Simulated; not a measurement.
# CH₂Li (doublet): one geometry, many settings at scale of all distances = 1.000

What do other methods and options give for CH₂Li (doublet) at this geometry, and how long do they take?

Computed with an electronic-structure code, Gaussian basis. Level: the settings change from run to run.

35 further runs of the same task are left out: 19 for a known fault of the program, 13 that didn't finish, 3 set aside as unsound or not needed.

### 1 The system

The geometry derives from a PBE0/def2-TZVP stationary point (not a proven minimum). All distances are scaled together.

4 atoms, charge 0, spin multiplicity 2.

Atoms are counted from 1 here; the program's logs count them from 0.

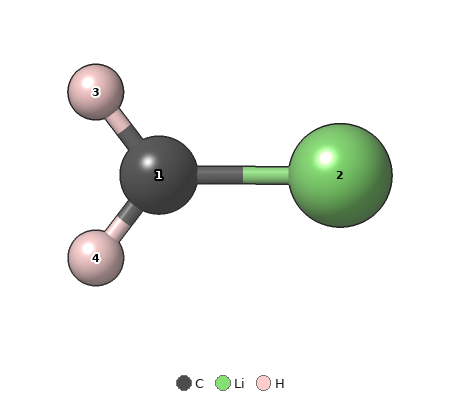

The structure; carbon dark grey, lithium green, hydrogen pink; atoms are numbered from 1 in the order of the file.

### 2 BCCD on ROHF/6-31G

Contents of in.yaml:

```yaml
crystal:
  periodic: [false, false, false]
  atoms:
    - {symbol: C, position_ang: [0.000000, 0.000000, 0.568010]}
    - {symbol: Li, position_ang: [0.000000, 0.000000, -1.341005]}
    - {symbol: H, position_ang: [0.000000, 0.876160, 1.233065]}
    - {symbol: H, position_ang: [0.000000, -0.876160, 1.233065]}
basis:
  gaussian: {orbitals: 6-31G, point_charges: [{charge: -1.00, position_ang: [3.528, -0.916, -0.464]}]}
magnetization: {spin_polarized: false, initial_magnetization: 1}
correlation: {method: bccd, electrons: outside_noble_gas}
accuracy: high
output: {forces: true}
```

On the command line:

```
> dft run in.yaml --threads 1 --pin off --events-out ev --progress --plain --max-ram 2393MiB
```

Log:

```text
Functional definition: HF
  name "HF"
  cite "Fock, Z. Phys. 61, 126 (1930) doi:10.1007/BF01340294"
  parent pbe
  exchange = exact_x
  correlation = 0
531 factors; integrals over basis functions are off by at most 3.6e-9 eV
mean field evaluation 1: about -1260.9904 eV, gradient 1.8e1 eV
mean field evaluation 2: about -1261.0040 eV, gradient 1.8e1 eV
mean field evaluation 4: about -1261.4706 eV, gradient 2.6e0 eV
mean field evaluation 8: about -1261.6622 eV, gradient 2.4e0 eV
mean field evaluation 16: about -1262.0430 eV, gradient 8.3e-9 eV
mean field evaluation 32: about -1262.0188 eV, gradient 1.6e0 eV
mean field evaluation 64: about -1258.8305 eV, gradient 3.8e-1 eV
mean field evaluation 96: about -1259.0593 eV, gradient 6.8e-4 eV
mean field evaluation 128: about -1258.8187 eV, gradient 2.0e-4 eV
mean field -1262.04299480 eV, -46.3792246155 hartree, gradient 3.6e-8 eV, S^2 0.750000; 4 other end points of the search recorded, 0 dependent functions left out
determinant -1262.04299480 eV, -46.3792246155 hartree, with singles and doubles -1264.72389735 eV, -46.4777459670 hartree
determinant -1260.27629446 eV, -46.3142995755 hartree, with singles and doubles -1262.73762457 eV, -46.4047517885 hartree
determinant -1259.05933785 eV, -46.2695772449 hartree, with singles and doubles -1261.98368810 eV, -46.3770451345 hartree
determinant -1258.81871640 eV, -46.2607345698 hartree, with singles and doubles -1261.17524210 eV, -46.3473352919 hartree
2 core orbitals not correlated: weight in the atoms' cores, before any rotation towards them, 1.000 or more for the frozen orbitals, at most 0.000 for the correlated occupied ones
reference -1262.04299480 eV, -46.3792246155 hartree; 4, 3 occupied and 16, 17 virtual orbitals, 531 factors
second order -2.18444952 eV of doubles, -0.02848409 eV of singles
cycle   1  -2.67461715 eV  change    6.3e-3 eV  update   7.9e-3
cycle   2  -2.67455131 eV  change    6.6e-5 eV  update   2.5e-3
cycle   3  -2.67407224 eV  change    4.8e-4 eV  update   1.6e-3
cycle   4  -2.67395242 eV  change    1.2e-4 eV  update   8.1e-4
cycle   5  -2.67408858 eV  change   -1.4e-4 eV  update   5.1e-4
cycle   6  -2.67415478 eV  change   -6.6e-5 eV  update   3.1e-4
cycle   7  -2.67424560 eV  change   -9.1e-5 eV  update   1.4e-4
cycle   8  -2.67429010 eV  change   -4.5e-5 eV  update   5.9e-5
cycle   9  -2.67429137 eV  change   -1.3e-6 eV  update   3.0e-5
cycle  10  -2.67429040 eV  change    9.7e-7 eV  update   1.7e-5
cycle  11  -2.67429312 eV  change   -2.7e-6 eV  update   8.7e-6
cycle  12  -2.67429648 eV  change   -3.4e-6 eV  update   4.1e-6
cycle  13  -2.67429692 eV  change   -4.5e-7 eV  update   1.6e-6
cycle  14  -2.67429674 eV  change    1.9e-7 eV  update   7.5e-7
cycle  15  -2.67429678 eV  change   -4.1e-8 eV  update   3.3e-7
cycle  16  -2.67429687 eV  change   -8.9e-8 eV  update   1.8e-7
cycle  17  -2.67429686 eV  change    8.5e-9 eV  update   9.8e-8
cycle  18  -2.67429689 eV  change   -3.5e-8 eV  update   5.9e-8
cycle  19  -2.67429688 eV  change    1.1e-8 eV  update   3.4e-8
cycle  20  -2.67429688 eV  change   -1.4e-9 eV  update   2.5e-8
cycle  21  -2.67429697 eV  change   -8.3e-8 eV  update   7.0e-8
cycle  22  -2.67429697 eV  change   -3.1e-9 eV  update   3.0e-8
cycle  23  -2.67429697 eV  change   8.8e-10 eV  update   1.4e-8
cycle  24  -2.67429696 eV  change    4.3e-9 eV  update   8.2e-9
cycle  25  -2.67429696 eV  change    1.6e-9 eV  update   4.7e-9
cycle  26  -2.67429696 eV  change   5.8e-10 eV  update   2.8e-9
cycle  27  -2.67429696 eV  change  -1.2e-11 eV  update   1.5e-9
cycle  28  -2.67429696 eV  change  -2.5e-10 eV  update  7.4e-10
the calculation of the forces begins
Total energy: -1264.71729176 eV, -46.4775032162 hartree
Atom 0 at     0.000000     0.000000     0.568010 Å, force    -0.908970     0.156021     0.412723 eV/Å
Atom 1 at     0.000000     0.000000    -1.341005 Å, force     0.640117    -0.199808    -0.302619 eV/Å
Atom 2 at     0.000000     0.876160     1.233065 Å, force     0.136566     0.519781     0.171489 eV/Å
Atom 3 at     0.000000    -0.876160     1.233065 Å, force     0.162112    -0.477394    -0.000251 eV/Å
Dipole moment:     0.297533    -0.051276    -0.991975 e Å
```

It took 1.4 s on 1 thread of Arm Neoverse V2, shared host.

From the report: correlation -2.6743 eV; largest double amplitude 0.04.

### 3 CISD/def2-SVPD

Contents of in.yaml:

```yaml
crystal:
  periodic: [false, false, false]
  atoms:
    - {symbol: C, position_ang: [0.000000, 0.000000, 0.568010]}
    - {symbol: Li, position_ang: [0.000000, 0.000000, -1.341005]}
    - {symbol: H, position_ang: [0.000000, 0.876160, 1.233065]}
    - {symbol: H, position_ang: [0.000000, -0.876160, 1.233065]}
basis:
  gaussian: {orbitals: def2-SVPD}
magnetization: {spin_polarized: false, initial_magnetization: 1}
correlation: {active_space: {ras: {orbitals: [3, 1, 42], electrons: 7, max_holes: 2, max_particles: 2}, fixed_orbitals: true}}
output: {forces: true}
```

The command is unchanged.

Log:

```text
Functional definition: HF
  name "HF"
  cite "Fock, Z. Phys. 61, 126 (1930) doi:10.1007/BF01340294"
  parent pbe
  exchange = exact_x
  correlation = 0
531 factors; integrals over basis functions are off by at most 1.2e-3 eV
mean field evaluation 1: about -1260.3345 eV, gradient 2.1e1 eV
mean field evaluation 2: about -1260.3346 eV, gradient 2.1e1 eV
mean field evaluation 4: about -1261.4407 eV, gradient 6.9e0 eV
mean field evaluation 8: about -1261.6408 eV, gradient 3.7e-1 eV
mean field -1261.64163197 eV, -46.3644748035 hartree, gradient 1.2e-6 eV, S^2 0.750000; 0 other end points of the search recorded, 0 dependent functions left out
reference -1261.64163197 eV, -46.3644748035 hartree; 6, 5 occupied and 42, 43 virtual orbitals, 531 factors
state -1265.84918375 eV, -46.5190994795 hartree
the calculation of the forces begins
mean field evaluation 16: about -1261.6419 eV, gradient 3.0e-2 eV
Total energy: -1265.84918375 eV, -46.5190994795 hartree
Atom 0 at     0.000000     0.000000     0.568010 Å, force     0.000000     0.000000    -0.006204 eV/Å
Atom 1 at     0.000000     0.000000    -1.341005 Å, force    -0.000000    -0.000000    -0.319542 eV/Å
Atom 2 at     0.000000     0.876160     1.233065 Å, force    -0.000000     0.200233     0.162873 eV/Å
Atom 3 at     0.000000    -0.876160     1.233065 Å, force    -0.000000    -0.200233     0.162873 eV/Å
Dipole moment:    -0.000000    -0.000000    -1.159233 e Å
```

Run time: 2.3 s. Hardware: 1 thread of Arm Neoverse V2, shared host.

From the report: 11,900 determinants.

### 4 CCSDT(Q)/B on ROHF/6-31G

Changes to in.yaml since step 3:

```diff
@@ -8,5 +8,5 @@
 basis:
-  gaussian: {orbitals: def2-SVPD}
+  gaussian: {orbitals: 6-31G}
 magnetization: {spin_polarized: false, initial_magnetization: 1}
-correlation: {active_space: {ras: {orbitals: [3, 1, 42], electrons: 7, max_holes: 2, max_particles: 2}, fixed_orbitals: true}}
-output: {forces: true}
+correlation: {method: ccsdt_q_b, electrons: all, diis_vectors: 2}
+accuracy: high
```

The command is unchanged.

Log:

```text
Functional definition: HF
  name "HF"
  cite "Fock, Z. Phys. 61, 126 (1930) doi:10.1007/BF01340294"
  parent pbe
  exchange = exact_x
  correlation = 0
531 factors; integrals over basis functions are off by at most 3.7e-9 eV
mean field evaluation 1: about -1261.0182 eV, gradient 1.8e1 eV
mean field evaluation 2: about -1261.0321 eV, gradient 1.8e1 eV
mean field evaluation 4: about -1261.8826 eV, gradient 6.8e0 eV
mean field evaluation 8: about -1262.0821 eV, gradient 4.8e-2 eV
mean field evaluation 16: about -1261.0179 eV, gradient 1.8e1 eV
mean field evaluation 32: about -1259.8255 eV, gradient 9.0e-4 eV
mean field evaluation 64: about -1257.6087 eV, gradient 1.1e-3 eV
mean field -1262.08151920 eV, -46.3806403612 hartree, gradient 4.6e-8 eV, S^2 0.750000; 3 other end points of the search recorded, 0 dependent functions left out
mean field evaluation 96: about -1260.9692 eV, gradient 1.4e1 eV
determinant -1262.08151920 eV, -46.3806403612 hartree, with singles and doubles -1264.78105009 eV, -46.4798462916 hartree
determinant -1259.82553415 eV, -46.2977344398 hartree, with singles and doubles -1262.22231842 eV, -46.3858146369 hartree
determinant -1259.21629499 eV, -46.2753453132 hartree, with singles and doubles -1262.09098605 eV, -46.3809882615 hartree
reference -1262.08151920 eV, -46.3806403612 hartree; 6, 5 occupied and 16, 17 virtual orbitals, 531 factors
second order -2.21438786 eV of doubles, -0.02779827 eV of singles
cycle   1  -2.53428151 eV  change   -2.9e-1 eV  update   5.5e-2
cycle   2  -2.70562653 eV  change   -1.7e-1 eV  update   2.5e-2
cycle   3  -2.75858848 eV  change   -5.3e-2 eV  update   1.5e-2
cycle   4  -2.76105588 eV  change   -2.5e-3 eV  update   7.0e-3
cycle   5  -2.76261118 eV  change   -1.6e-3 eV  update   4.7e-3
cycle   6  -2.76082816 eV  change    1.8e-3 eV  update   2.8e-3
cycle   7  -2.75965255 eV  change    1.2e-3 eV  update   1.8e-3
cycle   8  -2.75881513 eV  change    8.4e-4 eV  update   1.3e-3
cycle   9  -2.75855082 eV  change    2.6e-4 eV  update   9.2e-4
cycle  10  -2.75852508 eV  change    2.6e-5 eV  update   6.3e-4
cycle  11  -2.75854567 eV  change   -2.1e-5 eV  update   4.3e-4
cycle  12  -2.75859183 eV  change   -4.6e-5 eV  update   2.7e-4
cycle  13  -2.75860590 eV  change   -1.4e-5 eV  update   1.8e-4
cycle  14  -2.75860942 eV  change   -3.5e-6 eV  update   1.3e-4
cycle  15  -2.75859478 eV  change    1.5e-5 eV  update   9.9e-5
cycle  16  -2.75857812 eV  change    1.7e-5 eV  update   8.1e-5
cycle  17  -2.75855640 eV  change    2.2e-5 eV  update   6.6e-5
cycle  18  -2.75853784 eV  change    1.9e-5 eV  update   5.1e-5
cycle  19  -2.75851663 eV  change    2.1e-5 eV  update   3.9e-5
cycle  20  -2.75850730 eV  change    9.3e-6 eV  update   2.6e-5
cycle  21  -2.75850247 eV  change    4.8e-6 eV  update   1.8e-5
cycle  22  -2.75850209 eV  change    3.8e-7 eV  update   1.2e-5
cycle  23  -2.75850288 eV  change   -7.9e-7 eV  update   9.0e-6
cycle  24  -2.75850476 eV  change   -1.9e-6 eV  update   7.0e-6
cycle  25  -2.75850666 eV  change   -1.9e-6 eV  update   5.8e-6
cycle  26  -2.75850858 eV  change   -1.9e-6 eV  update   4.7e-6
cycle  27  -2.75851046 eV  change   -1.9e-6 eV  update   3.8e-6
cycle  28  -2.75851218 eV  change   -1.7e-6 eV  update   2.9e-6
cycle  29  -2.75851289 eV  change   -7.0e-7 eV  update   2.0e-6
cycle  30  -2.75851328 eV  change   -4.0e-7 eV  update   1.4e-6
cycle  31  -2.75851327 eV  change    1.5e-8 eV  update   9.4e-7
cycle  32  -2.75851316 eV  change    1.0e-7 eV  update   6.9e-7
cycle  33  -2.75851297 eV  change    1.9e-7 eV  update   5.3e-7
cycle  34  -2.75851282 eV  change    1.5e-7 eV  update   4.4e-7
cycle  35  -2.75851263 eV  change    2.0e-7 eV  update   3.5e-7
cycle  36  -2.75851249 eV  change    1.4e-7 eV  update   2.9e-7
cycle  37  -2.75851239 eV  change    9.7e-8 eV  update   2.2e-7
cycle  38  -2.75851230 eV  change    9.5e-8 eV  update   1.6e-7
cycle  39  -2.75851226 eV  change    4.0e-8 eV  update   1.1e-7
cycle  40  -2.75851227 eV  change   -1.7e-8 eV  update   7.6e-8
cycle  41  -2.75851229 eV  change   -1.3e-8 eV  update   5.4e-8
cycle  42  -2.75851230 eV  change   -1.1e-8 eV  update   4.0e-8
cycle  43  -2.75851232 eV  change   -2.1e-8 eV  update   3.3e-8
cycle  44  -2.75851233 eV  change   -8.9e-9 eV  update   2.7e-8
cycle  45  -2.75851233 eV  change    1.7e-9 eV  update   2.4e-8
cycle  46  -2.75851233 eV  change   -5.0e-9 eV  update   1.7e-8
cycle  47  -2.75851234 eV  change   -9.5e-9 eV  update   1.3e-8
cycle  48  -2.75851235 eV  change   -6.7e-9 eV  update   7.3e-9
cycle  49  -2.75851235 eV  change   -1.3e-9 eV  update   3.3e-9
cycle  50  -2.75851235 eV  change  -2.5e-10 eV  update   2.1e-9
cycle  51  -2.75851235 eV  change  -1.5e-11 eV  update   1.4e-9
cycle  52  -2.75851235 eV  change   2.6e-10 eV  update  9.4e-10
perturbative correction -0.00374710 eV, -0.0001377035 hartree
Total energy: -1264.84377866 eV, -46.4821515238 hartree
```

Wall time 6.5 s (1 thread of Arm Neoverse V2, shared host).

From the report: correlation -2.7623 eV; T1 0.020; largest double amplitude 0.04.

### 5 CCSD(T) on UHF/def2-TZVP

Changes to in.yaml since step 4:

```diff
@@ -8,5 +8,6 @@
 basis:
-  gaussian: {orbitals: 6-31G}
-magnetization: {spin_polarized: false, initial_magnetization: 1}
-correlation: {method: ccsdt_q_b, electrons: all, diis_vectors: 2}
-accuracy: high
+  gaussian: {orbitals: def2-TZVP}
+magnetization: {spin_polarized: true, initial_magnetization: 1}
+correlation: {method: ccsd_t, electrons: all}
+scf: {omitted_lower_state_checks: [cluster_reference]}
+output: {forces: true}
```

Same command.

Log:

```text
Functional definition: HF
  name "HF"
  cite "Fock, Z. Phys. 61, 126 (1930) doi:10.1007/BF01340294"
  parent pbe
  exchange = exact_x
  correlation = 0
these checks for a lower state are left out or cut short: cluster_reference
450 factors; integrals over basis functions are off by at most 8.8e-4 eV
mean field evaluation 1: about -1261.4052 eV, gradient 1.7e1 eV
mean field evaluation 2: about -1261.4072 eV, gradient 1.7e1 eV
mean field evaluation 4: about -1263.0248 eV, gradient 1.2e0 eV
mean field evaluation 8: about -1263.0408 eV, gradient 1.5e-3 eV
mean field evaluation 16: about -1259.7033 eV, gradient 2.0e-5 eV
mean field evaluation 32: about -1263.0408 eV, gradient 3.3e-6 eV
mean field -1263.04081409 eV, -46.4158937981 hartree, gradient 3.3e-6 eV, S^2 0.759341; 3 other end points of the search recorded, 0 dependent functions left out
reference -1263.04081409 eV, -46.4158937981 hartree; 6, 5 occupied and 51, 52 virtual orbitals, 450 factors
second order -5.60416314 eV of doubles, -0.00000000 eV of singles
cycle   1  -6.10180377 eV  change   -5.0e-1 eV  update   4.4e-2
cycle   2  -6.25366046 eV  change   -1.5e-1 eV  update   1.5e-2
cycle   3  -6.26940928 eV  change   -1.6e-2 eV  update   5.9e-3
cycle   4  -6.26814364 eV  change    1.3e-3 eV  update   2.6e-3
cycle   5  -6.26811909 eV  change    2.5e-5 eV  update   1.3e-3
cycle   6  -6.26841879 eV  change   -3.0e-4 eV  update   6.0e-4
cycle   7  -6.26845280 eV  change   -3.4e-5 eV  update   2.8e-4
cycle   8  -6.26844492 eV  change    7.9e-6 eV  update   1.3e-4
cycle   9  -6.26843469 eV  change    1.0e-5 eV  update   5.3e-5
cycle  10  -6.26844316 eV  change   -8.5e-6 eV  update   1.7e-5
cycle  11  -6.26844732 eV  change   -4.2e-6 eV  update   6.0e-6
cycle  12  -6.26844717 eV  change    1.6e-7 eV  update   2.8e-6
cycle  13  -6.26844648 eV  change    6.9e-7 eV  update   1.2e-6
perturbative correction -0.15880761 eV, -0.0058360720 hartree
the calculation of the forces begins
Total energy: -1269.46806818 eV, -46.6520910293 hartree
Atom 0 at     0.000000     0.000000     0.568010 Å, force     0.000000    -0.000000     0.083188 eV/Å
Atom 1 at     0.000000     0.000000    -1.341005 Å, force    -0.000000    -0.000000    -0.119231 eV/Å
Atom 2 at     0.000000     0.876160     1.233065 Å, force    -0.000000     0.028993     0.018021 eV/Å
Atom 3 at     0.000000    -0.876160     1.233065 Å, force    -0.000000    -0.028993     0.018021 eV/Å
Dipole moment:    -0.000000     0.000000    -1.155358 e Å
Checks for a lower state left out: cluster_reference
```

Wall time 8 s (1 thread of Arm Neoverse V2, shared host); peak memory 0.25 GiB.

From the report: ⟨S²⟩ of the determinant 0.759 (pure doublet: 0.75); correlation -6.4273 eV; T1 0.009; largest double amplitude 0.04.

(Continued in part 2 of 2.)
